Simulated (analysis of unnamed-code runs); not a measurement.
# Levels of Re_Y in a monolayer of YCl₃

Re on a Y site (Re_Y) in a single layer of YCl₃, cut from the C2/m crystal, in a cell of 32 atoms before the defect (PBE). Dots mark filled levels, one electron each. Some lines hold two levels or more.

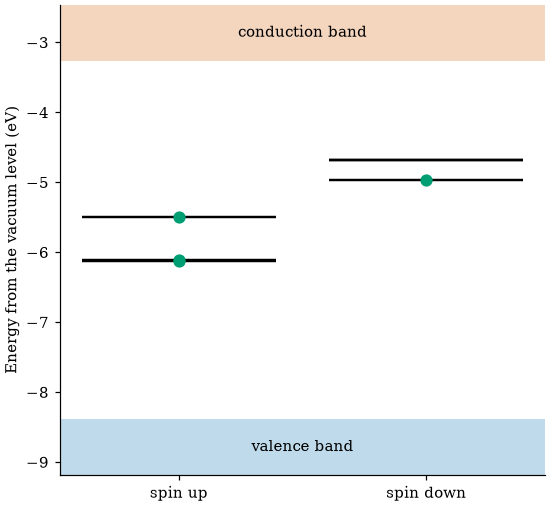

The host's gap runs from 8.39 to 3.26 eV below the vacuum, so it is 5.13 eV wide. PBE makes the gap too small as a rule. More than 0.15 eV from its edges the defect has four filled levels, 2.27 eV (spin up), 2.27 eV (spin up), 2.89 eV (spin up) and 3.42 eV (spin down) above the valence edge, and two empty ones, 3.71 eV (spin down) and 3.71 eV (spin down) above the valence edge. With a total moment of 2 μB the two spins have different levels. The neutral defect costs −1.17 eV under Cl-rich and 8.25 eV under Y-rich conditions, with Re taken from the pure element. Only a total moment of 2 μB was run, so a state with another moment may lie lower. Five more levels (three filled and two empty) lie closer to the band edges and are left out, since in such a cell they can't be told from the host's. The layer was cut from the bulk crystal; whether it can stand alone isn't tested. These are one-particle levels of the neutral defect at the zone centre; they show where charge could go, not at which Fermi level the charge changes.

Values given without a source come from calculations.

Measured cost of this study's runs, whether or not they are used above (cutoff 420 eV), all on 4 threads of Arm Neoverse V1, shared host:

| run | level | formula | atoms | k-mesh | wall time |
| --- | --- | --- | --- | --- | --- |
| cell relaxation | PBE | YCl3 | 8 | 6×6×1 | 51 s |
| SCF | PBE | YCl3 | 32 | 1×1×1 | 6.8 s |
| relaxation of atoms | PBE | YCl3 | 32 | 1×1×1 | 31 s |
| SCF and bands | PBE | YCl3 | 8 | 2×2×1 | 27 s |
| relaxation of atoms | PBE | Y7ReCl24 | 32 | 1×1×1 | 98 s |
| relaxation of atoms | PBE, spin-polarised | Y7ReCl24 | 32 | 1×1×1 | 4.7 min |
| SCF | PBE, spin-polarised | Y7ReCl24 | 32 | 1×1×1 | 2.5 min |
